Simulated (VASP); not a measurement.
## ZrO2: O into a neighbouring O vacancy

How hard is this move in ZrO2: O into a neighbouring O vacancy? Both ends are relaxed first, then a band of images between them. The start is a cell from a database of measured crystal structures.

Method: PBEsol; plane waves and PAW (Zr_sv, O), in VASP 6.6.1.

## (1) The host crystal

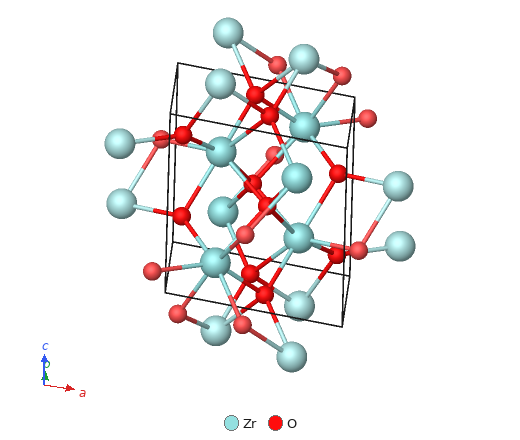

The cell as given, slightly off an axis (zirconium light teal, oxygen red). Some periodic images of atoms are drawn too.

As a file:

```xyz
12
Lattice="5.1487 0.0000 0.0000 0.0000 5.2023 0.0000 -0.8478 0.0000 5.2552" Properties=species:S:1:pos:R:3 pbc="T T T"
Zr    0.8210    2.3946    3.7259
Zr    3.0560    4.9958    4.1568
Zr    3.4799    2.8077    1.5293
Zr    1.2449    0.2065    1.0983
O    -0.3601    0.8766    4.4474
O     4.2372    3.4777    3.4353
O     4.6611    4.3257    0.8077
O     0.0637    1.7246    1.8199
O     1.4816    3.8710    5.1459
O     2.3954    1.2699    2.7369
O     2.8193    1.3313    0.1093
O     1.9055    3.9324    2.5183
```

## (2) Relax the host

The later steps need the crystal at this functional's own lattice; a raised cutoff keeps the stress reliable while the cell changes.

INCAR

```
SYSTEM = ZrO2
PREC = Normal
ENCUT = 520
EDIFF = 1E-05
NELM = 120
ISMEAR = 0
SIGMA = 0.1
LREAL = Auto
ALGO = Fast
GGA = PS
NBANDS = 60
LASPH = .TRUE.
LORBIT = 11
LWAVE = .FALSE.
LCHARG = .FALSE.
KPAR = 3
NCORE = 2
IBRION = 2
NSW = 40
ISIF = 3
EDIFFG = -0.03
POTIM = 0.4
```

POSCAR

```
ZrO2
1.0
    5.1487000000      0.0000000000      0.0000000000
    0.0000000000      5.2023000000      0.0000000000
   -0.8477618041      0.0000000000      5.2551587544
Zr O
4 8
Direct
    0.2762000000      0.4603000000      0.7090000000
    0.7238000000      0.9603000000      0.7910000000
    0.7238000000      0.5397000000      0.2910000000
    0.2762000000      0.0397000000      0.2090000000
    0.0694000000      0.1685000000      0.8463000000
    0.9306000000      0.6685000000      0.6537000000
    0.9306000000      0.8315000000      0.1537000000
    0.0694000000      0.3315000000      0.3463000000
    0.4490000000      0.7441000000      0.9792000000
    0.5510000000      0.2441000000      0.5208000000
    0.5510000000      0.2559000000      0.0208000000
    0.4490000000      0.7559000000      0.4792000000
```

KPOINTS

```
Automatic mesh
0
Gamma
3 3 3
0 0 0
```

Potentials, in the order of the species: Zr_sv and O (PBE family, release 64).

The run is started by

```console
$ mpirun -np 6 vasp_std
```

Output:

```text
[banner, memory and clock lines left out]
running    6 mpi-ranks, on    1 nodes
 distrk:  each k-point on    2 cores,    3 groups
 distr:  one band on    2 cores,    1 groups

 POSCAR found type information on POSCAR ZrO
 POSCAR found :  2 types and      12 ions
|                                                                             |
|               ----> ADVICE to this user running VASP <----                  |
|                                                                             |
|     You enforced a specific xc type in the INCAR file but a different       |
|     [... a line on the potential file left out ...]
|     I HOPE YOU KNOW WHAT YOU ARE DOING!                                     |
|                                                                             |

 LDA part: xc-table for (Slater+PW92), standard interpolation
 POSCAR, INCAR and KPOINTS ok, starting setup
 FFT: planning ... GRIDC
 FFT: planning ... GRID_SOFT
 FFT: planning ... GRID
 WAVECAR not read
 entering main loop
       N       E                     dE             d eps       ncg     rms          rms(c)
DAV:   1     0.934486442153E+03    0.93449E+03   -0.53751E+04  1200   0.163E+03
DAV:   2    -0.606536419444E+02   -0.99514E+03   -0.95777E+03  1472   0.458E+02
DAV:   3    -0.136503469148E+03   -0.75850E+02   -0.75401E+02  1632   0.121E+02
DAV:   4    -0.141950924141E+03   -0.54475E+01   -0.54423E+01  1928   0.256E+01
DAV:   5    -0.142236184256E+03   -0.28526E+00   -0.28524E+00  1552   0.429E+00    0.532E+01
RMM:   6    -0.119462294905E+03    0.22774E+02   -0.98791E+01  1218   0.334E+01    0.247E+01
RMM:   7    -0.120448933300E+03   -0.98664E+00   -0.18424E+01  1733   0.112E+01    0.107E+01
RMM:   8    -0.120414884337E+03    0.34049E-01   -0.51625E+00  1422   0.841E+00    0.483E+00
RMM:   9    -0.120159884253E+03    0.25500E+00   -0.12575E+00  1533   0.443E+00    0.124E+00
RMM:  10    -0.120265661872E+03   -0.10578E+00   -0.10872E+00  1875   0.286E+00    0.171E+00
RMM:  11    -0.120237419290E+03    0.28243E-01   -0.33279E-01  1692   0.196E+00    0.596E-01
RMM:  12    -0.120251600196E+03   -0.14181E-01   -0.14830E-01  1956   0.107E+00    0.534E-01
RMM:  13    -0.120250252969E+03    0.13472E-02   -0.58611E-02  1912   0.822E-01    0.414E-02
RMM:  14    -0.120253123829E+03   -0.28709E-02   -0.28227E-02  2034   0.413E-01    0.135E-01
RMM:  15    -0.120253994587E+03   -0.87076E-03   -0.88693E-03  2037   0.219E-01    0.172E-01
RMM:  16    -0.120254160681E+03   -0.16609E-03   -0.43317E-03  1961   0.194E-01    0.221E-01
RMM:  17    -0.120254352843E+03   -0.19216E-03   -0.19278E-03  2006   0.110E-01    0.199E-01
RMM:  18    -0.120254388967E+03   -0.36124E-04   -0.54498E-04  2002   0.737E-02    0.165E-01
RMM:  19    -0.120254345689E+03    0.43278E-04   -0.24375E-04  1797   0.510E-02    0.153E-01
RMM:  20    -0.120254330503E+03    0.15186E-04   -0.10485E-04  1696   0.400E-02    0.117E-01
RMM:  21    -0.120254287664E+03    0.42839E-04   -0.98486E-05  1845   0.447E-02    0.660E-02
RMM:  22    -0.120254280817E+03    0.68476E-05   -0.43054E-05  1097   0.249E-02
   1 F= -.12025428E+03 E0= -.12025428E+03  d E =-.120254E+03
 curvature:   0.00 expect dE= 0.000E+00 dE for cont linesearch  0.000E+00
 trial: gam= 0.00000 g(F)=  0.533E-02 g(S)=  0.192E-01 ort = 0.000E+00 (trialstep = 0.100E+01)
 search vector abs. value=  0.246E-01
 bond charge predicted
       N       E                     dE             d eps       ncg     rms          rms(c)
DAV:   1    -0.120343739249E+03   -0.89452E-01   -0.42475E+00  1440   0.119E+01    0.373E+00
RMM:   2    -0.120269057213E+03    0.74682E-01   -0.24682E-01  1390   0.252E+00    0.126E+00
RMM:   3    -0.120257311416E+03    0.11746E-01   -0.87187E-02  1419   0.142E+00    0.241E-01
RMM:   4    -0.120257672660E+03   -0.36124E-03   -0.16103E-02  1634   0.514E-01    0.135E-01
RMM:   5    -0.120258056389E+03   -0.38373E-03   -0.45261E-03  1895   0.229E-01    0.817E-02
RMM:   6    -0.120258230065E+03   -0.17368E-03   -0.11638E-03  1971   0.110E-01    0.391E-02
RMM:   7    -0.120258289926E+03   -0.59861E-04   -0.44753E-04  1904   0.640E-02    0.782E-03
RMM:   8    -0.120258312754E+03   -0.22828E-04   -0.18951E-04  1705   0.362E-02    0.509E-03
RMM:   9    -0.120258318590E+03   -0.58356E-05   -0.52340E-05  1224   0.237E-02
   2 F= -.12025832E+03 E0= -.12025832E+03  d E =-.403777E-02
[...]
3 F= -.12026122E+03 E0= -.12026122E+03  d E =-.693945E-02
[...]
4 F= -.12026573E+03 E0= -.12026573E+03  d E =-.450663E-02
[...]
WARNING in EDDRMM: call to ZHEGV failed, returncode =   6  3     23
[...]
5 F= -.12026695E+03 E0= -.12026695E+03  d E =-.572605E-02
[...]
6 F= -.12026830E+03 E0= -.12026830E+03  d E =-.135567E-02
[...]
7 F= -.12026831E+03 E0= -.12026831E+03  d E =-.136732E-02
 curvature:  -0.77 expect dE=-0.465E-03 dE for cont linesearch -0.322E-06
 trial: gam= 0.19922 g(F)=  0.476E-03 g(S)=  0.129E-03 ort = 0.422E-04 (trialstep = 0.106E+01)
 search vector abs. value=  0.790E-03
 bond charge predicted
       N       E                     dE             d eps       ncg     rms          rms(c)
DAV:   1    -0.120268510108E+03   -0.20002E-03   -0.15281E-01  1272   0.218E+00    0.108E-01
RMM:   2    -0.120268615863E+03   -0.10575E-03   -0.26843E-03  1282   0.297E-01    0.535E-02
RMM:   3    -0.120268601764E+03    0.14099E-04   -0.47095E-04  1564   0.977E-02    0.199E-02
RMM:   4    -0.120268609279E+03   -0.75153E-05   -0.11836E-04  1537   0.389E-02    0.984E-03
RMM:   5    -0.120268610393E+03   -0.11140E-05   -0.18091E-05   981   0.174E-02
   8 F= -.12026861E+03 E0= -.12026861E+03  d E =-.296756E-03
 trial-energy change:   -0.000297  1 .order   -0.000315   -0.000648    0.000018
 step:   1.0286(harm=  1.0286)  dis= 0.00151  next Energy=  -120.268629 (dE=-0.315E-03)
 reached required accuracy - stopping structural energy minimisation
```

Run time: 32 s. Hardware: 6 MPI ranks of Intel Xeon 6975P-C (Granite Rapids), shared host; peak memory 1.1 GiB; 2.9 min of CPU time.

Lines that name or quote the potential files are left out of all logs, and their timing lines are given in words.

OUTCAR, selected parts (step 2):

```text
ion  position               nearest neighbor table
   1  0.276  0.460  0.709-   5 2.05   6 2.06   9 2.15   8 2.16  10 2.17  12 2.24  11 2.27   3 3.35
                             4 3.45   4 3.45   2 3.46   2 3.46   3 3.47   3 3.58
   2  0.724  0.960  0.791-   6 2.05   5 2.06  10 2.15   7 2.16   9 2.17  11 2.24  12 2.27   4 3.35
                             3 3.45   3 3.45   1 3.46   1 3.46   4 3.47   4 3.58
   3  0.724  0.540  0.291-   7 2.05   8 2.06  11 2.15   6 2.16  12 2.17  10 2.24   9 2.27   1 3.35
                             2 3.45   2 3.45   4 3.46   4 3.46   1 3.47   1 3.58
   4  0.276  0.040  0.209-   8 2.05   7 2.06  12 2.15   5 2.16  11 2.17   9 2.24  10 2.27   2 3.35
                             1 3.45   1 3.45   3 3.46   3 3.46   2 3.47   2 3.58
   5  0.069  0.169  0.846-   1 2.05   2 2.06   4 2.16
   6  0.931  0.669  0.654-   2 2.05   1 2.06   3 2.16
   7  0.931  0.831  0.154-   3 2.05   4 2.06   2 2.16
   8  0.069  0.331  0.346-   4 2.05   3 2.06   1 2.16
   9  0.449  0.744  0.979-   1 2.15   2 2.17   4 2.24   3 2.27
  10  0.551  0.244  0.521-   2 2.15   1 2.17   3 2.24   4 2.27
  11  0.551  0.256  0.021-   3 2.15   4 2.17   2 2.24   1 2.27
  12  0.449  0.756  0.479-   4 2.15   3 2.17   1 2.24   2 2.27

  LATTYP: Found a simple monoclinic cell.
 ALAT       =     5.1487000000
 B/A-ratio  =     1.0104103949
 C/A-ratio  =     1.0338726281
 COS(beta)  =    -0.1592609202

 Subroutine GETGRP returns: Found  4 space group operations
 (whereof  2 operations were pure point group operations)

The static configuration has the point symmetry S_2 .
 The point group associated with its full space group is C_2h.

 Found     10 irreducible k-points:

   k-points           NKPTS =     10   k-points in BZ     NKDIM =     10   number of bands    NBANDS=     60

   dimension x,y,z NGX =    30 NGY =   30 NGZ =   30
   dimension x,y,z NGXF=    60 NGYF=   60 NGZF=   60

   ENCUT  =  520.0 eV  38.22 Ry    6.18 a.u.   9.57  9.67  9.90*2*pi/ulx,y,z

   NELECT =      96.0000    total number of electrons

 k-points in reciprocal lattice and weights: Automatic mesh
   0.00000000  0.00000000  0.00000000       0.037
   0.33333333  0.00000000  0.00000000       0.074
   0.00000000  0.33333333  0.00000000       0.074
   0.33333333  0.33333333  0.00000000       0.148
   0.00000000  0.00000000  0.33333333       0.074
   0.33333333  0.00000000  0.33333333       0.074
  -0.33333333  0.00000000  0.33333333       0.074
   0.00000000  0.33333333  0.33333333       0.148
   0.33333333  0.33333333  0.33333333       0.148
  -0.33333333  0.33333333  0.33333333       0.148

 average (electrostatic) potential at core
       1 -76.2374       2 -76.2374       3 -76.2374       4 -76.2374       5 -67.4086
       6 -67.4086       7 -67.4086       8 -67.4086       9 -67.7968      10 -67.7968
      11 -67.7968      12 -67.7968

 E-fermi :   6.3387

 k-point     1 :       0.0000    0.0000    0.0000
  band No.  band energies     occupation
    ...
     44       4.9720      2.00000
     45       5.1879      2.00000
     46       5.2734      2.00000
     47       5.6263      2.00000
     48       5.8165      2.00000
     49       9.8089      0.00000
     50      10.1567      0.00000
     51      10.4679      0.00000
     52      10.7523      0.00000
     53      10.8113      0.00000
    ...

 k-point     2 :       0.3333    0.0000    0.0000
  band No.  band energies     occupation
    ...
     44       4.9502      2.00000
     45       5.1028      2.00000
     46       5.2343      2.00000
     47       5.3560      2.00000
     48       5.7595      2.00000
     49       9.5553      0.00000
     50      10.1906      0.00000
     51      10.4396      0.00000
     52      10.4568      0.00000
     53      11.0833      0.00000
    ...

 k-point     3 :       0.0000    0.3333    0.0000
  band No.  band energies     occupation
    ...
     44       4.8816      2.00000
     45       4.8930      2.00000
     46       5.0899      2.00000
     47       5.4614      2.00000
     48       5.5060      2.00000
     49      10.2663      0.00000
     50      10.3923      0.00000
     51      10.4985      0.00000
     52      10.6824      0.00000
     53      10.8193      0.00000
    ...

  Total        0.0332034      0.0144906      0.0176532      0.0000000      0.0000000     -0.0481508
  in kB        0.3800252      0.1658504      0.2020469      0.0000000      0.0000000     -0.5511032
  external PRESSURE =       0.2493075 kB  Pullay stress =       0.0000000 kB

  energy-cutoff  :      520.00
  volume of cell :      139.98
      direct lattice vectors                 reciprocal lattice vectors
     5.134474136  0.000000000 -0.020319085     0.194889452  0.000000000  0.032228305
     0.000000000  5.208672089  0.000000000     0.000000000  0.191987513  0.000000000
    -0.866146944  0.000000000  5.237722010     0.000756049  0.000000000  0.191047720

 POSITION                                       TOTAL-FORCE (eV/Angst)
 -----------------------------------------------------------------------------------
      0.80778      2.37868      3.71207         0.002350      0.007146     -0.008800
      3.02748      4.98302      4.12419        -0.002350      0.007146      0.008800
      3.46055      2.82999      1.50533        -0.002350     -0.007146      0.008800
      1.24085      0.22565      1.09321         0.002350     -0.007146     -0.008800
     -0.38406      0.87501      4.42561         0.008712     -0.005460     -0.008746
      4.21931      3.47934      3.41065        -0.008712     -0.005460      0.008746
      4.65239      4.33366      0.79179        -0.008712      0.005460      0.008746
      0.04901      1.72933      1.80675         0.008712      0.005460     -0.008746
      1.45775      3.86906      5.11838        -0.001601      0.000073     -0.001424
      2.37751      1.26472      2.71788         0.001601      0.000073      0.001424
      2.81058      1.33961      0.09902         0.001601     -0.000073      0.001424
      1.89082      3.94395      2.49952        -0.001601     -0.000073     -0.001424
 -----------------------------------------------------------------------------------
    total drift:                                0.000000      0.000000     -0.000000

  FREE ENERGIE OF THE ION-ELECTRON SYSTEM (eV)
  ---------------------------------------------------
  free  energy   TOTEN  =      -120.2686103929 eV

  energy  without entropy=     -120.2686103929  energy(sigma->0) =     -120.26861039

 reached required accuracy - stopping structural energy minimisation

 total charge
# of ion       s       p       d       tot
------------------------------------------
    1        2.186   6.062   1.423   9.671
    2        2.186   6.062   1.423   9.671
    3        2.186   6.062   1.423   9.671
    4        2.186   6.062   1.423   9.671
    5        1.562   3.516   0.000   5.078
    6        1.562   3.516   0.000   5.078
    7        1.562   3.516   0.000   5.078
    8        1.562   3.516   0.000   5.078
    9        1.556   3.511   0.000   5.067
   10        1.556   3.511   0.000   5.067
   11        1.556   3.511   0.000   5.067
   12        1.556   3.511   0.000   5.067
--------------------------------------------------
tot         21.214  52.357   5.691  79.263

[... 3 further parts left out ...]
```

The gap is read on the k-mesh alone, so it is an upper bound where the band edges lie off the mesh. The PAW data sets were made with PBE, which is usual practice but a small mismatch for other functionals. The run keeps the 4 symmetry operations of its start, so it cannot find a distortion of lower symmetry.

Relaxation path:

| step | energy less that of the first step (eV) | largest force (eV/Å) | pressure (GPa) | volume (Å³) |
| --- | --- | --- | --- | --- |
| 1 | 0.0000 | 0.1473 | -1.48 | 140.76 |
| 2 | -0.0040 | 0.1251 | 1.74 | 139.00 |
| 3 | -0.0069 | 0.1313 | 0.50 | 139.71 |
| 4 | -0.0114 | 0.0888 | 0.22 | 139.84 |
| 5 | -0.0127 | 0.1183 | 0.01 | 139.95 |
| 6 | -0.0140 | 0.0464 | -0.01 | 140.02 |
| 7 | -0.0140 | 0.0395 | -0.04 | 140.02 |
| 8 | -0.0143 | 0.0135 | 0.02 | 139.98 |

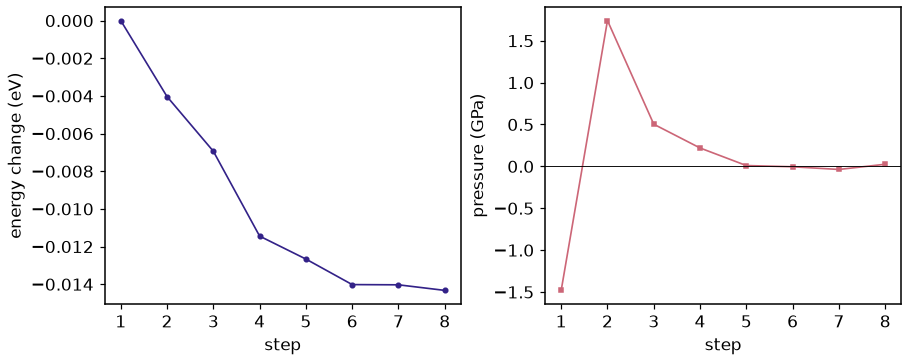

Energy and pressure along the relaxation.

| cell as run | before | after | change |
| --- | --- | --- | --- |
| a (Å) | 5.149 | 5.135 | -0.3 % |
| b (Å) | 5.202 | 5.209 | +0.1 % |
| c (Å) | 5.323 | 5.309 | -0.3 % |
| β (°) | 99.16 | 99.62 | +0.5 % |
| volume (Å³/atom) | 11.73 | 11.67 | -0.6 % |

The atoms that moved most (Å, as changes of fractional coordinates times the final cell):

| atom | dx | dy | dz | length |
| --- | --- | --- | --- | --- |
| Zr2 | -0.004 | -0.019 | -0.004 | 0.020 |
| Zr3 | -0.004 | 0.019 | -0.004 | 0.020 |
| Zr4 | 0.004 | 0.019 | 0.004 | 0.020 |
| Zr1 | 0.004 | -0.019 | 0.004 | 0.020 |
| O6 | 0.007 | -0.003 | 0.006 | 0.010 |
| O7 | 0.007 | 0.003 | 0.006 | 0.010 |
| O5 | -0.007 | -0.003 | -0.006 | 0.010 |
| O8 | -0.007 | 0.003 | -0.006 | 0.010 |

The relaxed structure:

```
Zr O
1.0
     5.13447    0.00000   -0.02032
     0.00000    5.20867    0.00000
    -0.86615    0.00000    5.23772
Zr O
4 8
Direct
  0.27706 0.45668 0.70979
  0.72294 0.95668 0.79021
  0.72294 0.54332 0.29021
  0.27706 0.04332 0.20979
  0.06778 0.16799 0.84521
  0.93222 0.66799 0.65479
  0.93222 0.83201 0.15479
  0.06778 0.33201 0.34521
  0.44906 0.74281 0.97896
  0.55094 0.24281 0.52104
  0.55094 0.25719 0.02104
  0.44906 0.75719 0.47896
```

A gap read on the k-mesh alone can miss the band edges.

Numbers from this step:

| Property | Result |
| --- | --- |
| electronic cycles | 65 |
| electrons | 96 |
| free energy (TOTEN) | -120.2686 eV |
| Fermi energy | 6.339 eV |
| metallic | no |
| gap on the k-mesh | 3.713 eV |
| least direct gap on the k-mesh | 3.796 eV |

The run ended after 8 ionic steps, 0.014 eV below its first step, once forces and stress met EDIFFG = -0.03.

[end of part 1 of 7]

[Lines on the potential files, build, host, timing and source positions are cut from VASP's logs without a mark.]

[Logs are printed without paths, hosts, clocks, repeated set-up lines and the standing remarks that a program may print on its own settings, such as how far it seeks lower states.]

[Hosts, paths, dates, database ids (printed as entryN), source tags and the programs' standing remarks are cut or masked in the printed files.]

[Runs that stopped without an error message from VASP are left out.]
